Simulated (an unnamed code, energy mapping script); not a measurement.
# EuCd2P2: energy mapping under PBE+U (6 eV), part 2 of 3

How strongly do the moments of EuCd2P2 couple under PBE+U (6 eV)? The plan is to run several orders and fit a Heisenberg model.

PBE with U = 6 eV on Eu f, ortho-atomic projectors; plane waves, U on orthogonalised atomic orbitals unless named otherwise, collinear spin, no spin–orbit coupling.

So far. Step 4 (Run 1 (parallel; cell A, 10 atoms)): The run ends ferromagnetic.

### Step 5. Run 2 (compensated +−; cell A, 10 atoms)

This order reverses 4 of the 6 neighbours at 4.34 Å and 2 of the 2 neighbours at 7.13 Å, counted for an average magnetic atom.

Input file input.yaml:

```yaml
crystal:
  lattice:
    - [-4.339728551, 0.0, 0.0]
    - [1.0e-09, 7.516630342, 0.0]
    - [2.169864275, -3.758315171, -7.13261692]
  atoms:
    - { symbol: Eu, position: [0.0, 0.0, 0.0], spin: 7.0 }
    - { symbol: Eu, position: [0.5, 0.5, 0.0], spin: -7.0 }
    - { symbol: Cd, position: [0.31920441, 0.985871076, 0.63840882] }
    - { symbol: Cd, position: [0.81920441, 0.485871077, 0.63840882] }
    - { symbol: Cd, position: [0.68079559, 0.014128924, 0.36159118] }
    - { symbol: Cd, position: [0.18079559, 0.514128923, 0.36159118] }
    - { symbol: P, position: [0.12351383, 0.790180496, 0.24702766] }
    - { symbol: P, position: [0.62351383, 0.290180497, 0.24702766] }
    - { symbol: P, position: [0.87648617, 0.209819504, 0.75297234] }
    - { symbol: P, position: [0.37648617, 0.709819503, 0.75297234] }
magnetization:
  spin_polarized: true
kpoints:
  mp_grid: { grid: [7, 5, 7] }
hamiltonian:
  xc: pbe
  hubbard:
    sites:
      - { species: Eu, l: f, u_eff: 6.0 }
      - { site: 0, l: f, u_eff: 6.0, starting_ns: [{ spin: up, occupation_matrix: eu1_major }, { spin: down, occupation_matrix: eu1_minor }] }
      - { site: 1, l: f, u_eff: 6.0, starting_ns: [{ spin: up, occupation_matrix: eu1_minor }, { spin: down, occupation_matrix: eu1_major }] }
    projectors: ortho-atomic
    occupation_matrices:
      eu1_major:
        matrix:
          - [0.995, 0.0, 0.0, 0.0, 0.0, 0.0, 0.002]
          - [0.0, 0.993, 0.0, 0.0, -0.002, 0.0, 0.0]
          - [0.0, 0.0, 0.993, -0.002, 0.0, 0.0, 0.0]
          - [0.0, 0.0, -0.002, 0.992, 0.0, 0.0, 0.0]
          - [0.0, -0.002, 0.0, 0.0, 0.992, 0.0, 0.0]
          - [0.0, 0.0, 0.0, 0.0, 0.0, 0.995, 0.0]
          - [0.002, 0.0, 0.0, 0.0, 0.0, 0.0, 0.992]
      eu1_minor:
        matrix:
          - [0.002, 0.0, 0.0, 0.0, 0.0, 0.0, -0.001]
          - [0.0, 0.001, 0.0, 0.0, 0.0, 0.0, 0.0]
          - [0.0, 0.0, 0.001, 0.0, 0.0, 0.0, 0.0]
          - [0.0, 0.0, 0.0, 0.003, 0.0, 0.0, 0.0]
          - [0.0, 0.0, 0.0, 0.0, 0.003, 0.0, 0.0]
          - [0.0, 0.0, 0.0, 0.0, 0.0, 0.001, 0.0]
          - [-0.001, 0.0, 0.0, 0.0, 0.0, 0.0, 0.002]
scf:
  occupations: { method: fermi_dirac, width: 0.1 }
output:
  eigenvalues: true
  write_density: true
  write_potential: true
  elf: true
  volumetric_format: npy
```

Started as:

```
$ dft run input.yaml --threads 4 --pin off --max-ram 8192MiB --backend cpu --events-out ev --progress --plain --runs-dir out
```

Numbers of over 12 decimals in the logs are rounded to 6 here.

What it wrote:

```text
[...]
Crystal: 10 atoms, lattice volume = 232.667 Å³
Basis set: ecut = 420 eV, 4545 PW (Γ)
Bands: 89, of which v1, the nominal top of the filled ones, is band 67 counted from 1 (66 counted from 0)
Symmetry: 4 space group operations
[...]
k-points: 72 of 245
[...]
Starting moments: Σ|m| = 14 μB on 2 of 10 sites
Starting magnetic order: antiferromagnet; a translation exchanges its spin sublattices: spin-degenerate at every k-point
[...]
WARN: the translation (0.5, 0.5, 0) carries every atom to within crystal.symmetry.tolerance of an atom of its element with the starting moment reversed, but both spin channels are solved: site 5 translated lies 1.00e-9 (fractional; 7.52e-9 Å) from site 4 (counted from 0 in this solve's list of atoms, which can differ from the deck's where the deck declares a space group, asks for a supercell or sets defects), and one [...]
SCF iter   1: F=—  HF=-53579.491694 eV  |F-HF|=—  |Δ(HF+E_count)|=         —  Δρ=1.71e-1 (↑1.71e-1 ↓1.71e-1)  dr2=2.10e1  dr2_m=5.99e1  M=-0.000 μB ∫|m|=14.882 μB  β_m=1.00  ethr=3.10e-3  ⟨swp⟩=6.3  Hψ=49135  notcnv=0  defer=26
[...]
SCF iter  14: F=-53579.201827 eV  HF=-53579.201827 eV  |F-HF|=1.27e-8  |Δ(HF+E_count)|=   1.43e-8  Δρ=2.06e-6 (↑2.06e-6 ↓1.58e-6)  dr2=1.91e-8  dr2_m=2.98e-9  M=0.000 μB ∫|m|=14.246 μB  ethr=7.15e-11  ⟨swp⟩=4.1  Hψ=28462  notcnv=0
SCF 1 converged in 14 iterations: F = -53579.201827 eV  dr2 = 1.91e-8
[...]
SCF converged after 14 iterations
Magnetization: 0.0000 μB (67.0000 up, 67.0000 down)
Absolute magnetization: 14.2487 μB (∫|ρ↑−ρ↓|, with the PAW one-centre terms)
[...]
Per-site moments (μB) at R_I (Å): [(6.888506, 1.263505), (-6.888491, 1.263505), (0.00208016, 1.087113), (-0.00208083, 1.087113), (0.00208016, 1.087113), (-0.00208083, 1.087113), (0.010742, 1.087113), (-0.010743, 1.087113), (0.010742, 1.087113), (-0.010743, 1.087113)]
Free energy (F): -53579.201827 eV
[...]
Internal energy: -53579.199894 eV  (E = F + TS)
E sigma→0 (E₀):  -53579.200860 eV
Entropy (-TS):   -0.001933 eV (-0.193 meV/atom)
Fermi energy:    11.105431 eV
[...]
--- Specified on-site occupations, and those of the state reported ---
  electrons in the specified blocks: 13.9300 specified, 13.9299 found
[...]
--- Band table (eV; the first three rows and the last of 144) ---
  k-point 0 ↑: bands = [... 63 lower, 9.9676, 10.7141, 10.7339, 10.7400, 11.3882, 11.6716, 11.8742, 12.7445, ... 18 higher]
  k-point 1 ↑: bands = [... 63 lower, 9.7757, 10.2548, 10.6418, 10.6494, 11.5346, 11.8961, 11.9408, 12.7479, ... 18 higher]
  k-point 2 ↑: bands = [... 63 lower, 9.6090, 9.6614, 10.4324, 10.4384, 11.5088, 11.8293, 12.3717, 12.9449, ... 18 higher]
  k-point 71 ↓: bands = [... 63 lower, 9.4557, 9.5684, 9.7598, 9.8069, 11.9401, 12.1476, 12.6668, 12.9629, ... 18 higher]
Occupation matrices written to <dir>
```

It took 95 s on 4 threads of Arm Neoverse V1, shared host; peak memory 2.6 GiB.

Spin moment in the sphere by atom:

```tsv
atom	spin moment in the sphere (μB)
Eu1	6.89
Eu2	-6.89
Cd3	0.00
Cd4	0.00
Cd5	0.00
Cd6	0.00
P7	0.01
P8	-0.01
P9	0.01
P10	-0.01
```

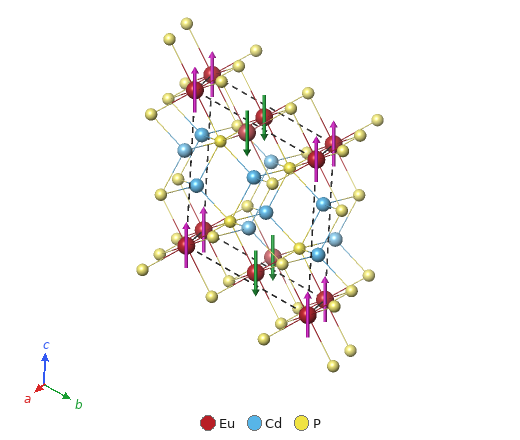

Spin moment in the sphere as arrows, the longest 6.89 μB. Up and down stand for the sign. Arrows give size and sign along the axis of quantisation, drawn up and down the page. The two directions have two colours. Some periodic images of atoms are drawn too.

The run ends antiferromagnetic, 2.92 meV a magnetic atom above the parallel order of its cell.

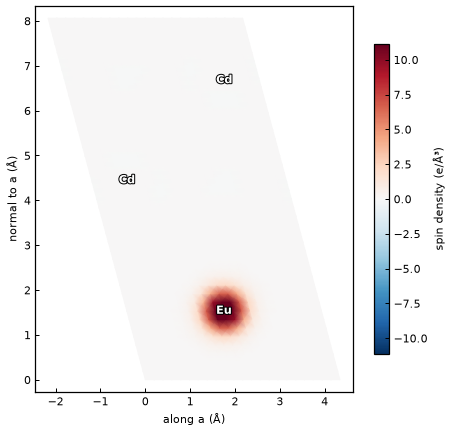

Spin density in the ac plane at fractional y = 0.000, with atoms of Eu and Cd within 0.2 Å of it. The map starts off the cell's origin, so that atoms lie inside it.

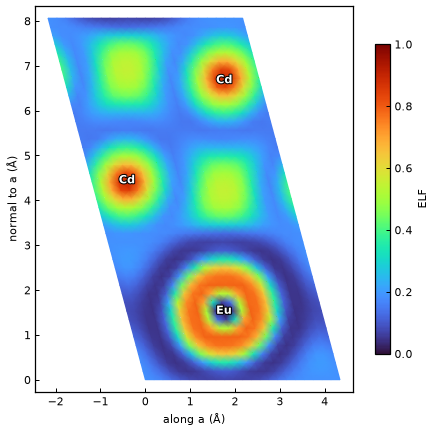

ELF in the ac plane at fractional y = 0.000, with atoms of Eu and Cd within 0.2 Å of it. It is the smooth field of the valence electrons, not physical close to the nuclei. The map starts off the cell's origin, so that atoms lie inside it.

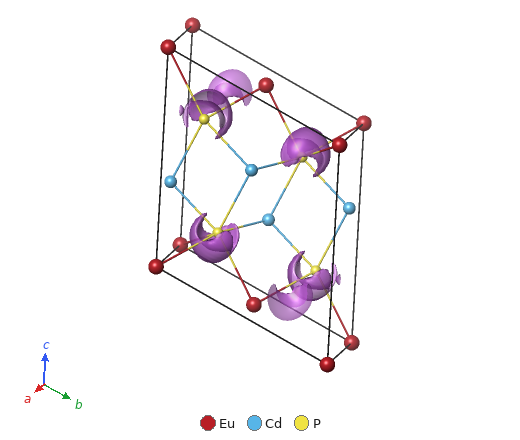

Surface of ELF = 0.83. Bonds to atoms that aren't drawn are left out.

### Step 6. Run 3 (parallel; cell B, 10 atoms)

A new cell needs its own zero of energy.

This run holds the same structure in another cell (b 7.517 → 7.133 Å, c 8.349 → 7.517 Å, α 116.8 → 90.0°, β 105.1 → 90.0°).

Input file input.yaml:

```yaml
crystal:
  lattice:
    - [-4.339728551, 0.0, 0.0]
    - [0.0, 0.0, -7.13261692]
    - [-1.0e-09, -7.516630342, 0.0]
  atoms:
    - { symbol: Eu, position: [0.5, 0.0, 0.5], spin: 7.0 }
    - { symbol: Eu, position: [0.0, 0.0, 0.0], spin: 7.0 }
    - { symbol: Cd, position: [0.0, 0.63840882, 0.333333334] }
    - { symbol: Cd, position: [0.499999999, 0.63840882, 0.833333334] }
    - { symbol: Cd, position: [0.500000001, 0.36159118, 0.166666666] }
    - { symbol: Cd, position: [0.0, 0.36159118, 0.666666666] }
    - { symbol: P, position: [0.0, 0.24702766, 0.333333334] }
    - { symbol: P, position: [0.499999999, 0.24702766, 0.833333334] }
    - { symbol: P, position: [0.500000001, 0.75297234, 0.166666666] }
    - { symbol: P, position: [0.0, 0.75297234, 0.666666666] }
magnetization:
  spin_polarized: true
kpoints:
  mp_grid: { grid: [7, 4, 4] }
hamiltonian:
  xc: pbe
  hubbard:
    sites:
      - { species: Eu, l: f, u_eff: 6.0 }
      - { site: 0, l: f, u_eff: 6.0, starting_ns: [{ spin: up, occupation_matrix: eu1_major }, { spin: down, occupation_matrix: eu1_minor }] }
      - { site: 1, l: f, u_eff: 6.0, starting_ns: [{ spin: up, occupation_matrix: eu1_major }, { spin: down, occupation_matrix: eu1_minor }] }
    projectors: ortho-atomic
    occupation_matrices:
      eu1_major:
        matrix:
          - [0.995, 0.0, 0.0, 0.0, 0.0, 0.0, 0.002]
          - [0.0, 0.993, 0.0, 0.0, -0.002, 0.0, 0.0]
          - [0.0, 0.0, 0.993, -0.002, 0.0, 0.0, 0.0]
          - [0.0, 0.0, -0.002, 0.992, 0.0, 0.0, 0.0]
          - [0.0, -0.002, 0.0, 0.0, 0.992, 0.0, 0.0]
          - [0.0, 0.0, 0.0, 0.0, 0.0, 0.995, 0.0]
          - [0.002, 0.0, 0.0, 0.0, 0.0, 0.0, 0.992]
      eu1_minor:
        matrix:
          - [0.002, 0.0, 0.0, 0.0, 0.0, 0.0, -0.001]
          - [0.0, 0.001, 0.0, 0.0, 0.0, 0.0, 0.0]
          - [0.0, 0.0, 0.001, 0.0, 0.0, 0.0, 0.0]
          - [0.0, 0.0, 0.0, 0.003, 0.0, 0.0, 0.0]
          - [0.0, 0.0, 0.0, 0.0, 0.003, 0.0, 0.0]
          - [0.0, 0.0, 0.0, 0.0, 0.0, 0.001, 0.0]
          - [-0.001, 0.0, 0.0, 0.0, 0.0, 0.0, 0.002]
scf:
  occupations: { method: fermi_dirac, width: 0.1 }
output:
  eigenvalues: true
```

What it wrote:

```text
[...]
Crystal: 10 atoms, lattice volume = 232.667 Å³
Basis set: ecut = 420 eV, 4561 PW (Γ)
Bands: 89, of which v1, the nominal top of the filled ones, is band 67 counted from 1 (66 counted from 0)
Symmetry: 8 space group operations
[...]
k-points: 40 of 112
[...]
Starting moments: Σ|m| = 14 μB on 2 of 10 sites
[...]
k-point 0 ↑: bands = [... 63 lower, 9.2126, 9.2127, 9.2181, 9.2331, 9.2409, 9.2857, 9.3433, 9.5211, ... 18 higher]
  k-point 1 ↑: bands = [... 63 lower, 9.2291, 9.2300, 9.2330, 9.2536, 9.3458, 9.3765, 9.4761, 9.5940, ... 18 higher]
  k-point 2 ↑: bands = [... 63 lower, 9.2101, 9.2283, 9.2283, 9.3659, 9.3659, 9.4126, 9.4126, 9.9618, ... 18 higher]
  k-point 39 ↓: bands = [... 63 lower, 12.8220, 12.9604, 12.9604, 13.5998, 13.5998, 15.0770, 15.0770, 16.1625, ... 18 higher]
Occupation matrices written to <dir>
[key lines of the parts left out:]
SCF converged after 13 iterations
Magnetization: 13.9984 μB (73.9992 up, 60.0008 down)
Free energy (F): -53579.206730 eV
Fermi energy:    11.136129 eV
```

Run time: 48 s. Hardware: 4 threads; peak memory 1.7 GiB.

The run ends ferromagnetic. For each magnetic atom its energy differs from the parallel run of the first cell by 0.77 meV, an error that one common reference would have brought in.

### Step 7. Compensated +− start in cell B (10 atoms)

This order reverses 4 of the 6 neighbours at 4.34 Å and 0 of the 2 neighbours at 7.13 Å, counted for an average magnetic atom.

Changes to input.yaml since step 6:

```diff
@@ -7,3 +7,3 @@
     - { symbol: Eu, position: [0.5, 0.0, 0.5], spin: 7.0 }
-    - { symbol: Eu, position: [0.0, 0.0, 0.0], spin: 7.0 }
+    - { symbol: Eu, position: [0.0, 0.0, 0.0], spin: -7.0 }
     - { symbol: Cd, position: [0.0, 0.63840882, 0.333333334] }
@@ -26,3 +26,3 @@
       - { site: 0, l: f, u_eff: 6.0, starting_ns: [{ spin: up, occupation_matrix: eu1_major }, { spin: down, occupation_matrix: eu1_minor }] }
-      - { site: 1, l: f, u_eff: 6.0, starting_ns: [{ spin: up, occupation_matrix: eu1_major }, { spin: down, occupation_matrix: eu1_minor }] }
+      - { site: 1, l: f, u_eff: 6.0, starting_ns: [{ spin: up, occupation_matrix: eu1_minor }, { spin: down, occupation_matrix: eu1_major }] }
     projectors: ortho-atomic
```

What it wrote:

```text
[...]
Crystal: 10 atoms, lattice volume = 232.667 Å³
Basis set: ecut = 420 eV, 4561 PW (Γ)
Bands: 89, of which v1, the nominal top of the filled ones, is band 67 counted from 1 (66 counted from 0)
Symmetry: 4 space group operations
[...]
k-points: 40 of 112
[...]
Starting moments: Σ|m| = 14 μB on 2 of 10 sites
[...]
k-point 1 ↑: bands = [... 63 lower, 9.4536, 9.7501, 10.4236, 10.5290, 11.8288, 11.9740, 12.2630, 13.1428, ... 18 higher]
  k-point 2 ↑: bands = [... 63 lower, 9.6674, 9.6705, 10.0118, 10.0522, 12.0653, 12.3454, 12.6076, 12.7438, ... 18 higher]
  k-point 39 ↓: bands = [... 63 lower, 9.8103, 9.8115, 9.9428, 9.9780, 11.9507, 11.9616, 12.7319, 12.8144, ... 18 higher]
Occupation matrices written to <dir>
[key lines of the parts left out:]
SCF converged after 13 iterations
Magnetization: 0.0000 μB (67.0000 up, 67.0000 down)
Free energy (F): -53579.200868 eV
Fermi energy:    11.098595 eV
```

Wall time 26 s (4 threads); peak memory 1.7 GiB.

The run ends antiferromagnetic, 2.72 meV a magnetic atom above the parallel order of its cell (energies taken at zero occupation width, not the printed F).

### Step 8. Parallel start in cell C (10 atoms)

The parallel order again, as the reference for this cell.

This run holds the same structure in another cell (b 7.133 → 4.340 Å, c 7.517 → 14.265 Å, γ 90.0 → 120.0°).

Input file input.yaml:

```yaml
crystal:
  lattice:
    - [4.339728551, 0.0, 0.0]
    - [-2.169864275, 3.758315171, 0.0]
    - [0.0, 0.0, 14.26523384]
  atoms:
    - { symbol: Eu, position: [0.0, 0.0, 0.0], spin: 7.0 }
    - { symbol: Eu, position: [0.0, 0.0, 0.5], spin: 7.0 }
    - { symbol: Cd, position: [0.666666667, 0.333333333, 0.18079559] }
    - { symbol: Cd, position: [0.666666667, 0.333333333, 0.68079559] }
    - { symbol: Cd, position: [0.333333333, 0.666666667, 0.31920441] }
    - { symbol: Cd, position: [0.333333333, 0.666666667, 0.81920441] }
    - { symbol: P, position: [0.666666667, 0.333333333, 0.37648617] }
    - { symbol: P, position: [0.666666667, 0.333333333, 0.87648617] }
    - { symbol: P, position: [0.333333333, 0.666666667, 0.12351383] }
    - { symbol: P, position: [0.333333333, 0.666666667, 0.62351383] }
magnetization:
  spin_polarized: true
kpoints:
  mp_grid: { grid: [8, 8, 2] }
hamiltonian:
  xc: pbe
  hubbard:
    sites:
      - { species: Eu, l: f, u_eff: 6.0 }
      - { site: 0, l: f, u_eff: 6.0, starting_ns: [{ spin: up, occupation_matrix: eu1_major }, { spin: down, occupation_matrix: eu1_minor }] }
      - { site: 1, l: f, u_eff: 6.0, starting_ns: [{ spin: up, occupation_matrix: eu1_major }, { spin: down, occupation_matrix: eu1_minor }] }
    projectors: ortho-atomic
    occupation_matrices:
      eu1_major:
        matrix:
          - [0.995, 0.0, 0.0, 0.0, 0.0, 0.0, 0.002]
          - [0.0, 0.993, 0.0, 0.0, -0.002, 0.0, 0.0]
          - [0.0, 0.0, 0.993, -0.002, 0.0, 0.0, 0.0]
          - [0.0, 0.0, -0.002, 0.992, 0.0, 0.0, 0.0]
          - [0.0, -0.002, 0.0, 0.0, 0.992, 0.0, 0.0]
          - [0.0, 0.0, 0.0, 0.0, 0.0, 0.995, 0.0]
          - [0.002, 0.0, 0.0, 0.0, 0.0, 0.0, 0.992]
      eu1_minor:
        matrix:
          - [0.002, 0.0, 0.0, 0.0, 0.0, 0.0, -0.001]
          - [0.0, 0.001, 0.0, 0.0, 0.0, 0.0, 0.0]
          - [0.0, 0.0, 0.001, 0.0, 0.0, 0.0, 0.0]
          - [0.0, 0.0, 0.0, 0.003, 0.0, 0.0, 0.0]
          - [0.0, 0.0, 0.0, 0.0, 0.003, 0.0, 0.0]
          - [0.0, 0.0, 0.0, 0.0, 0.0, 0.001, 0.0]
          - [-0.001, 0.0, 0.0, 0.0, 0.0, 0.0, 0.002]
scf:
  occupations: { method: fermi_dirac, width: 0.1 }
output:
  eigenvalues: true
```

What it wrote:

```text
[...]
Crystal: 10 atoms, lattice volume = 232.667 Å³
Basis set: ecut = 420 eV, 4565 PW (Γ)
Bands: 89, of which v1, the nominal top of the filled ones, is band 67 counted from 1 (66 counted from 0)
Symmetry: 24 space group operations
[...]
k-points: 20 of 128
[...]
Starting moments: Σ|m| = 14 μB on 2 of 10 sites
[...]
k-point 0 ↑: bands = [... 63 lower, 9.2131, 9.2855, 9.2855, 9.3758, 9.5513, 9.5513, 10.3721, 10.3721, ... 18 higher]
  k-point 1 ↑: bands = [... 63 lower, 9.2855, 9.3690, 9.3690, 9.3690, 9.3690, 9.9002, 9.9002, 10.6415, ... 18 higher]
  k-point 2 ↑: bands = [... 63 lower, 9.2329, 9.2367, 9.2763, 9.3764, 9.5130, 9.5377, 9.6968, 9.8763, ... 18 higher]
  k-point 19 ↓: bands = [... 63 lower, 13.5118, 14.1729, 14.1729, 14.4361, 14.4361, 14.9216, 14.9216, 15.7267, ... 18 higher]
Occupation matrices written to <dir>
[key lines of the parts left out:]
SCF converged after 13 iterations
Magnetization: 13.9987 μB (73.9993 up, 60.0007 down)
Free energy (F): -53579.206448 eV
Fermi energy:    11.131231 eV
```

Elapsed: 22 s, on 4 threads; peak memory 1.2 GiB.

The run ends ferromagnetic. For each magnetic atom its energy differs from the parallel run of the first cell by 0.86 meV, an error that one common reference would have brought in.

### Step 9. Order 6: compensated +−, cell C of 10 atoms

This order reverses 0 of the 6 neighbours at 4.34 Å and 2 of the 2 neighbours at 7.13 Å, counted for an average magnetic atom.

Changes to input.yaml since step 8:

```diff
@@ -7,3 +7,3 @@
     - { symbol: Eu, position: [0.0, 0.0, 0.0], spin: 7.0 }
-    - { symbol: Eu, position: [0.0, 0.0, 0.5], spin: 7.0 }
+    - { symbol: Eu, position: [0.0, 0.0, 0.5], spin: -7.0 }
     - { symbol: Cd, position: [0.666666667, 0.333333333, 0.18079559] }
@@ -26,3 +26,3 @@
       - { site: 0, l: f, u_eff: 6.0, starting_ns: [{ spin: up, occupation_matrix: eu1_major }, { spin: down, occupation_matrix: eu1_minor }] }
-      - { site: 1, l: f, u_eff: 6.0, starting_ns: [{ spin: up, occupation_matrix: eu1_major }, { spin: down, occupation_matrix: eu1_minor }] }
+      - { site: 1, l: f, u_eff: 6.0, starting_ns: [{ spin: up, occupation_matrix: eu1_minor }, { spin: down, occupation_matrix: eu1_major }] }
     projectors: ortho-atomic
```

What it wrote:

```text
[...]
Crystal: 10 atoms, lattice volume = 232.667 Å³
Basis set: ecut = 420 eV, 4565 PW (Γ)
Bands: 89, of which v1, the nominal top of the filled ones, is band 67 counted from 1 (66 counted from 0)
Symmetry: 12 space group operations
[...]
k-points: 20 of 128
[...]
Starting moments: Σ|m| = 14 μB on 2 of 10 sites
[...]
k-point 1 ↑: bands = [... 63 lower, 10.2979, 10.2979, 10.6505, 10.6505, 11.4710, 11.5837, 12.2901, 12.2987, ... 18 higher]
  k-point 2 ↑: bands = [... 63 lower, 9.8176, 9.9558, 10.4486, 10.5229, 11.9558, 12.1675, 12.2742, 12.8157, ... 18 higher]
  k-point 19 ↓: bands = [... 63 lower, 9.2709, 9.2841, 9.3272, 9.4417, 12.8730, 12.9683, 13.3883, 13.4275, ... 18 higher]
Occupation matrices written to <dir>
[key lines of the parts left out:]
SCF converged after 13 iterations
Magnetization: 0.0000 μB (67.0000 up, 67.0000 down)
Free energy (F): -53579.206089 eV
Fermi energy:    11.106873 eV
```

Run time: 12 s. Hardware: 4 threads; peak memory 1.2 GiB; 45 s of CPU time.

The run ends antiferromagnetic, 0.07 meV a magnetic atom above the parallel order of its cell (energies taken at zero occupation width, not the printed F).

(Part 2 of 3 ends here.)

[Logs and program files are shortened in this print: banners, set-up blocks, solver, clock and traceback lines can be left out without a mark of their own.]

[Logs are printed without paths, hosts, clocks, repeated set-up lines and the standing remarks that a program may print on its own settings, such as how far it seeks lower states.]

[Hosts, paths, dates, database ids (printed as entryN), source tags and the programs' standing remarks are cut or masked in the printed files.]

[Where a cell is said to come from a database of computed structures, the database is the Materials Project.]
